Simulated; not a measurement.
## V_Ca-H in CaO (Fm-3m), charge 0

How does the lattice of CaO (Fm-3m) respond to V_Ca-H at charge 0, and which states lie at the filling edge? The model is a cell of 54 host atoms with 1 Ca taken out and 1 H put in.

Main program and level: unnamed code; plane-wave PAW DFT, r2SCAN; relaxation and single points of a defect supercell.

**1. The structure**

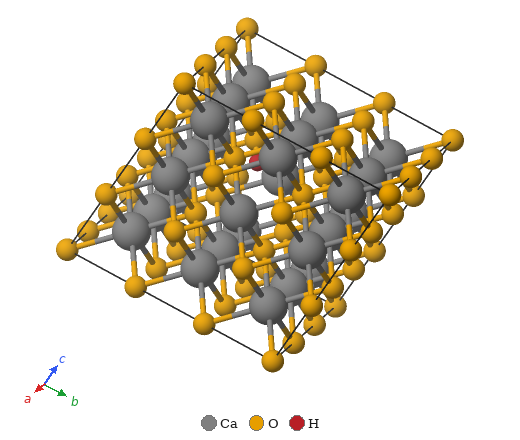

The starting structure, seen from a free direction (calcium grey, oxygen orange, hydrogen red). Bonds to atoms that aren't drawn are left out. Some periodic images of atoms are drawn too.

The cell holds 54 atoms: 26 Ca, 27 O and 1 H. Cell: a = 10.173 Å, b = 10.173 Å, c = 10.173 Å, α = 60.0°, β = 60.0°, γ = 60.0°. It derives from CaO (space group Fm-3m). Nearest the centre at fractional (0.667, 0.667, 0.333): H54 at 1.40 Å, O28 at 2.40 Å, O44 at 2.40 Å, O32 at 2.40 Å, O34 at 2.40 Å, O46 at 2.40 Å, O50 at 2.40 Å, Ca21 at 3.39 Å.

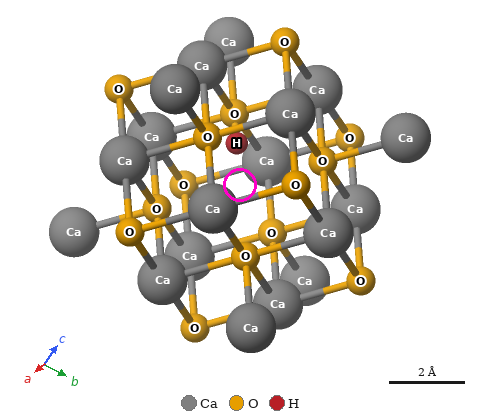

The atoms within 5 Å of the centre. A ring marks the centre wherever it is empty.

Known beforehand: the electronic dielectric constant, 3.85, and the static one, 16.67, computed on the host (DFPT, PBEsol, on the r2SCAN cell), and a cell off the functional's own equilibrium shifts the ionic part.

The cell's shortest repeat is 10.2 Å.

Spin is on, and the cell's moment is fixed at 1 μB.

**2. Relaxing the atoms, r2SCAN**

Random displacements of about 0.05 Å break the site symmetry at the start, so that the relaxation can reach a distorted minimum if there is one. Forces are taken at one point at (¼, ¼, ¼). The electron count is odd, so at least one spin is unpaired; this run locks the moment at 1 μB.

The input, q0_M1.relax/input.yaml:

```yaml
crystal:
  lattice:
    - [0.0, 7.19307716, 7.19307716]
    - [7.19307716, 0.0, 7.19307716]
    - [7.19307716, 7.19307716, 0.0]
  atoms:
    - { symbol: Ca, position: [0.0, 0.0, 0.0] }
    - { symbol: O, position: [0.16666667, 0.16666667, 0.16666667] }
    - { symbol: Ca, position: [0.0, 0.0, 0.33333333] }
    - { symbol: O, position: [0.16666667, 0.16666667, 0.5] }
    - { symbol: Ca, position: [0.0, 0.0, 0.66666667] }
    - { symbol: O, position: [0.16666667, 0.16666667, 0.83333333] }
    - { symbol: Ca, position: [0.0, 0.33333333, 0.0] }
    - { symbol: O, position: [0.16666667, 0.5, 0.16666667] }
    - { symbol: Ca, position: [0.0, 0.33333333, 0.33333333] }
    - { symbol: O, position: [0.16666667, 0.5, 0.5] }
    - { symbol: Ca, position: [0.0, 0.33333333, 0.66666667] }
    - { symbol: O, position: [0.16666667, 0.5, 0.83333333] }
    - { symbol: Ca, position: [0.0, 0.66666667, 0.0] }
    - { symbol: O, position: [0.16666667, 0.83333333, 0.16666667] }
    - { symbol: Ca, position: [0.0, 0.66666667, 0.33333333] }
    - { symbol: O, position: [0.16666667, 0.83333333, 0.5] }
    - { symbol: Ca, position: [0.0, 0.66666667, 0.66666667] }
    - { symbol: O, position: [0.16666667, 0.83333333, 0.83333333] }
    - { symbol: Ca, position: [0.33333333, 0.0, 0.0] }
    - { symbol: O, position: [0.5, 0.16666667, 0.16666667] }
    - { symbol: Ca, position: [0.33333333, 0.0, 0.33333333] }
    - { symbol: O, position: [0.5, 0.16666667, 0.5] }
    - { symbol: Ca, position: [0.33333333, 0.0, 0.66666667] }
    - { symbol: O, position: [0.5, 0.16666667, 0.83333333] }
    - { symbol: Ca, position: [0.33333333, 0.33333333, 0.0] }
    - { symbol: O, position: [0.5, 0.5, 0.16666667] }
    - { symbol: Ca, position: [0.33333333, 0.33333333, 0.33333333] }
    - { symbol: O, position: [0.5, 0.5, 0.5] }
    - { symbol: Ca, position: [0.33333333, 0.33333333, 0.66666667] }
    - { symbol: O, position: [0.5, 0.5, 0.83333333] }
    - { symbol: Ca, position: [0.33333333, 0.66666667, 0.0] }
    - { symbol: O, position: [0.5, 0.83333333, 0.16666667] }
    - { symbol: Ca, position: [0.33333333, 0.66666667, 0.33333333] }
    - { symbol: O, position: [0.5, 0.83333333, 0.5] }
    - { symbol: Ca, position: [0.33333333, 0.66666667, 0.66666667] }
    - { symbol: O, position: [0.5, 0.83333333, 0.83333333] }
    - { symbol: Ca, position: [0.66666667, 0.0, 0.0] }
    - { symbol: O, position: [0.83333333, 0.16666667, 0.16666667] }
    - { symbol: Ca, position: [0.66666667, 0.0, 0.33333333] }
    - { symbol: O, position: [0.83333333, 0.16666667, 0.5] }
    - { symbol: Ca, position: [0.66666667, 0.0, 0.66666667] }
    - { symbol: O, position: [0.83333333, 0.16666667, 0.83333333] }
    - { symbol: Ca, position: [0.66666667, 0.33333333, 0.0] }
    - { symbol: O, position: [0.83333333, 0.5, 0.16666667] }
    - { symbol: Ca, position: [0.66666667, 0.33333333, 0.33333333] }
    - { symbol: O, position: [0.83333333, 0.5, 0.5] }
    - { symbol: Ca, position: [0.66666667, 0.33333333, 0.66666667] }
    - { symbol: O, position: [0.83333333, 0.5, 0.83333333] }
    - { symbol: Ca, position: [0.66666667, 0.66666667, 0.0] }
    - { symbol: O, position: [0.83333333, 0.83333333, 0.16666667] }
    - { symbol: O, position: [0.83333333, 0.83333333, 0.5] }
    - { symbol: Ca, position: [0.66666667, 0.66666667, 0.66666667] }
    - { symbol: O, position: [0.83333333, 0.83333333, 0.83333333] }
    - { symbol: H, position: [0.569342, 0.569342, 0.430658] }
  host:
    repeats: [3, 3, 3]
    atoms:
      - { symbol: Ca, position: [0.0, 0.0, 0.0] }
      - { symbol: O, position: [0.5, 0.5, 0.5] }
basis:
  ecutwfc: 500
  xc_grid: 2
hamiltonian:
  xc: r2scan
  pseudopotentials: { kind: paw, paw: { folder: soft_1 } }
kpoints:
  mp_grid: { grid: [1, 1, 1], shift: [0.25, 0.25, 0.25] }
magnetization:
  spin_polarized: true
  initial_magnetization: 1
  spin_locking: { lock_magnetization: hard }
scf:
  occupations: { method: fixed }
  max_iter: 60
output:
  forces: true
  charged_corrections:
    epsilon: 3.85
    static_epsilon: 16.67
    defect_position: [0.666667, 0.666667, 0.333333]
relax:
  f_tol: 0.02
  max_steps: 80
  random_displacement: { amplitude: 0.05, seed: 3564 }
checkpoint:
  write: "../q0_M1.relax.run"
  compress: false
  write_wavefunctions: true
  write_every: 100000
```

Started as:

```console
$ dft run input.yaml --threads 4 --pin off --max-ram 15073MiB --backend cpu --events-out ev --progress --plain --runs-dir out
```

Numbers of over 12 decimals in the logs are rounded to 6 here.

Output:

```text
[... repeated set-up lines and file paths are left out, and long positions are rounded to six places ...]
Warning: This run holds its total moment fixed (magnetization.spin_locking.lock_magnetization: hard) and mixes its density by anderson or broyden (scf.mixing.algorithm, typed or taken by auto). [...]
Engine: dft, aarch64-unknown-linux-gnu
Pseudopotentials: kind: paw
Pseudopotential: Ca, paw, valence charge 10, recommended cutoff 500 eV (meta_gga), soft_1/Ca.paw
Pseudopotential: O, paw, valence charge 6, recommended cutoff 500 eV (meta_gga), soft_1/O.paw
Pseudopotential: H, paw, valence charge 1, recommended cutoff 500 eV (meta_gga), soft_1/H.paw
Functional definition: r2SCAN
  parameter k0 = 0.174
  parameter k1 = 0.065
  parameter a1 = 4.9479
  exchange = r2scan_x(k0 = k0, k1 = k1, a1 = a1)
  correlation = r2scan_c
Crystal: 54 atoms, lattice volume = 744.345 Å³
Basis set: ecut = 500 eV, 18883 PW (Γ), exchange–correlation on 150×150×150 points (8 copies of the dense FFT grid, shifted against one another)
Bands: 266, of which v1, the nominal top of the filled ones, is band 212 counted from 1 (211 counted from 0)
Symmetry: 1 space group operations
k-points: 1
Non-local potential: Ca, projectors of the file, l = 0: 3, l = 1: 2, l = 2: 2
Non-local potential: O, projectors of the file, l = 0: 2, l = 1: 2, l = 2: 1
Non-local potential: H, projectors of the file, l = 0: 2, l = 1: 1
PAW form: soft (Blöchl's): semilocal exchange-correlation on the pseudo side does not see the compensation charge
PAW frozen core: Ca, regenerated for the run's functional (the file was generated under x = pbe(κ = 0.804, μ = 0.219515), c = pbe(β = 0.066725))
PAW frozen core: O, regenerated for the run's functional (the file was generated under x = pbe(κ = 0.804, μ = 0.219515), c = pbe(β = 0.066725))
PAW one-centre angular grid: Ca, 302 points (default); XC on 160 Gauss nodes
PAW one-centre angular grid: O, 302 points (default); XC on 160 Gauss nodes
PAW one-centre angular grid: H, 302 points (default); XC on 160 Gauss nodes
Initial density: superposition of atomic densities (chi_scale 0.1, normalization cell, long waves kept (reshape's long-wave potential 0.26 eV rms))
Starting moments: Σ|m| = 1 μB on 54 of 54 sites
Initial wavefunctions: pseudopotential atomic-orbital guess
Functional: x = r2scan, c = r2scan; τ floored in thin density (d = 2e-4 eV/Å³)
SCF iter   1: F=—  HF=-62834.438524 eV  |F-HF|=—  |Δ(HF+E_count)|=         —  Δρ=4.80e-2 (↑4.32e-2 ↓4.80e-2)  dr2=6.38e1  dr2_τ=3.67e-1  dr2_m=3.89e-1  M=1.000 μB ∫|m|=1.084 μB  β_m=1.20  ethr=3.10e-3  ⟨swp⟩=5.0  Hψ=1632  notcnv=0  defer=108
preconditioner: auto → Resta (q_TF=auto, 2.483 Å⁻¹)  ε∞=3.1  [insulator: Δε(μ)=0.191 eV  Ē_g=18.261 eV  n_scr=180 (ndim 8)  ℏωp=26.2 eV  f_vac=0.000  ε∞_Penn≈3.1]
[...]
SCF iter   8: F=—  HF=-62826.779559 eV  |F-HF|=—  |Δ(HF+E_count)|=   2.18e-2  Δρ=1.08e-2 (↑2.68e-3 ↓1.08e-2)  dr2=1.42e0  dr2_τ=1.85e-2  dr2_m=1.73e-1  M=1.000 μB ∫|m|=1.257 μB  β_m=1.20  ethr=4.42e-4  ⟨swp⟩=1.0  Hψ=566  notcnv=0  defer=104  κ⁻¹=3.5e-4(r=7)
SCF iter   9: F=—  HF=-62826.709644 eV  |F-HF|=—  |Δ(HF+E_count)|=   6.99e-2  Δρ=7.65e-3 (↑2.22e-3 ↓7.65e-3)  dr2=6.97e-1  dr2_τ=1.06e-2  dr2_m=9.34e-2  M=1.000 μB ∫|m|=1.236 μB  β_m=1.20  ethr=3.35e-4  ⟨swp⟩=3.5  Hψ=610  notcnv=0  defer=105  κ⁻¹=1.2e-4(r=8)
SCF iter  10: F=—  HF=-62826.773108 eV  |F-HF|=—  |Δ(HF+E_count)|=   6.35e-2  Δρ=1.55e-2 (↑1.45e-3 ↓1.55e-2)  dr2=2.61e0  dr2_τ=4.00e-2  dr2_m=4.10e-1  M=1.000 μB ∫|m|=1.281 μB  β_m=1.20  ethr=1.65e-4  ⟨swp⟩=3.0  Hψ=621  notcnv=0  defer=105  κ⁻¹=1.0e-4(r=8)
[...]
SCF iter  52: F=—  HF=-62826.720271 eV  |F-HF|=—  |Δ(HF+E_count)|=   4.62e-5  Δρ=3.09e-3 (↑2.13e-5 ↓3.09e-3)  dr2=1.00e-1  dr2_τ=1.48e-3  dr2_m=1.62e-2  M=1.000 μB ∫|m|=1.202 μB  β_m=1.20  ethr=1.96e-5  ⟨swp⟩=1.5  Hψ=433  notcnv=0  defer=101  κ⁻¹=2.7e-6(r=7)
SCF iter  53: F=—  HF=-62826.720284 eV  |F-HF|=—  |Δ(HF+E_count)|=   1.27e-5  Δρ=5.20e-3 (↑2.39e-5 ↓5.20e-3)  dr2=2.84e-1  dr2_τ=4.13e-3  dr2_m=4.61e-2  M=1.000 μB ∫|m|=1.204 μB  β_m=1.20  ethr=1.96e-5  ⟨swp⟩=1.5  Hψ=433  notcnv=0  defer=101
Mixer restart at iter 53: flushing history
SCF iter  54: F=—  HF=-62826.704376 eV  |F-HF|=—  |Δ(HF+E_count)|=   1.59e-2  Δρ=9.25e-3 (↑1.47e-3 ↓9.25e-3)  dr2=7.13e-1  dr2_τ=1.98e-2  dr2_m=1.77e-1  M=1.000 μB ∫|m|=1.235 μB  β_m=1.20  ethr=1.96e-5  ⟨swp⟩=5.0  Hψ=797  notcnv=0  defer=105  κ⁻¹=1.0e0(r=1)
SCF iter  55: F=—  HF=-62826.731395 eV  |F-HF|=—  |Δ(HF+E_count)|=   2.70e-2  Δρ=6.98e-3 (↑5.29e-4 ↓6.98e-3)  dr2=5.30e-1  dr2_τ=8.28e-3  dr2_m=8.38e-2  M=1.000 μB ∫|m|=1.235 μB  β_m=1.20  ethr=1.96e-5  ⟨swp⟩=2.5  Hψ=759  notcnv=0  defer=105  κ⁻¹=1.1e-2(r=2)
SCF iter  56: F=—  HF=-62826.727750 eV  |F-HF|=—  |Δ(HF+E_count)|=   3.65e-3  Δρ=1.07e-2 (↑2.80e-4 ↓1.07e-2)  dr2=1.27e0  dr2_τ=1.90e-2  dr2_m=1.96e-1  M=1.000 μB ∫|m|=1.241 μB  β_m=1.20  ethr=1.96e-5  ⟨swp⟩=3.0  Hψ=630  notcnv=0  defer=105  κ⁻¹=4.0e-3(r=3)
SCF iter  57: F=—  HF=-62826.723415 eV  |F-HF|=—  |Δ(HF+E_count)|=   4.34e-3  Δρ=4.07e-3 (↑1.88e-4 ↓4.07e-3)  dr2=1.76e-1  dr2_τ=2.63e-3  dr2_m=2.85e-2  M=1.000 μB ∫|m|=1.207 μB  β_m=1.20  ethr=1.96e-5  ⟨swp⟩=2.0  Hψ=438  notcnv=0  defer=103  κ⁻¹=7.8e-4(r=4)
SCF iter  58: F=—  HF=-62826.724495 eV  |F-HF|=—  |Δ(HF+E_count)|=   1.08e-3  Δρ=3.85e-3 (↑1.90e-4 ↓3.85e-3)  dr2=1.59e-1  dr2_τ=2.35e-3  dr2_m=2.53e-2  M=1.000 μB ∫|m|=1.207 μB  β_m=1.20  ethr=1.96e-5  ⟨swp⟩=1.0  Hψ=972  notcnv=0  κ⁻¹=6.3e-6(r=5)
SCF iter  59: F=—  HF=-62826.723786 eV  |F-HF|=—  |Δ(HF+E_count)|=   7.09e-4  Δρ=2.33e-3 (↑1.76e-4 ↓2.33e-3)  dr2=5.82e-2  dr2_τ=8.35e-4  dr2_m=9.03e-3  M=1.000 μB ∫|m|=1.201 μB  β_m=1.20  ethr=1.96e-5  ⟨swp⟩=1.0  Hψ=972  notcnv=0  κ⁻¹=6.3e-6(r=6)
SCF iter  60: F=—  HF=-62826.723948 eV  |F-HF|=—  |Δ(HF+E_count)|=   1.62e-4  Δρ=3.48e-3 (↑1.61e-4 ↓3.48e-3)  dr2=1.32e-1  dr2_τ=1.91e-3  dr2_m=2.05e-2  M=1.000 μB ∫|m|=1.205 μB  β_m=1.20  ethr=1.38e-5  ⟨swp⟩=1.0  Hψ=972  notcnv=0  κ⁻¹=7.2e-7(r=7)
Error: did not converge after 60 iterations: dr2 = 1.32e-1 (threshold 1.00e-5), under the density mixer `broyden`, which `scf.mixing.algorithm: auto` chose by the deck's other keys (type `scf.mixing.algorithm: broyden` to keep it); [...]
```

Elapsed: 2 min, on 4 threads of Arm Neoverse V2, shared host; peak memory 2.6 GiB.

Reading the cycles: dr2 is the Hartree energy of the density residual (eV), the measure of convergence; HF is the Harris–Foulkes estimate of the energy, which meets the free energy F at convergence.

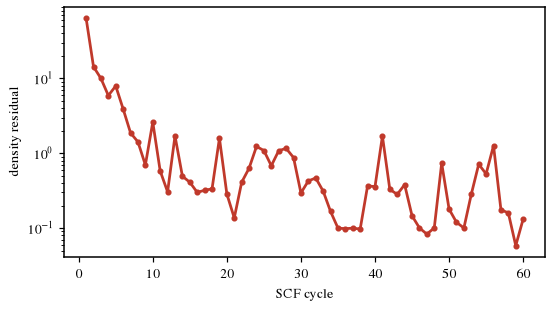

Residual by cycle in this run.

No converged result was reached; the numbers in the log don't describe the system.

After 60 cycles the residual stands at 0.13, against 0.43 at cycle 31 and a least value of 0.058. The cap of 60 cycles in the input ended the loop.

The program's message: “Error: did not converge after 60 iterations: dr2 = 1.32e-1 (threshold 1.00e-5), under the density mixer `broyden`, which `scf.mixing.algorithm: auto` chose by the deck's other keys (type `scf.mixing.a …”

(Continued in part 2 of 3.)

[Logs are printed without paths, hosts, clocks, repeated set-up lines and the standing remarks that a program may print on its own settings, such as how far it seeks lower states.]

[Hosts, paths, dates, database ids (printed as entryN), source tags and the programs' standing remarks are cut or masked in the printed files.]

[A defect's name tells the site on which it was built; relaxed atoms can leave that site.]

[For some hosts the program warned that the k-mesh of the response run may be too coarse for force constants and the static dielectric constant; such warnings are not shown here.]
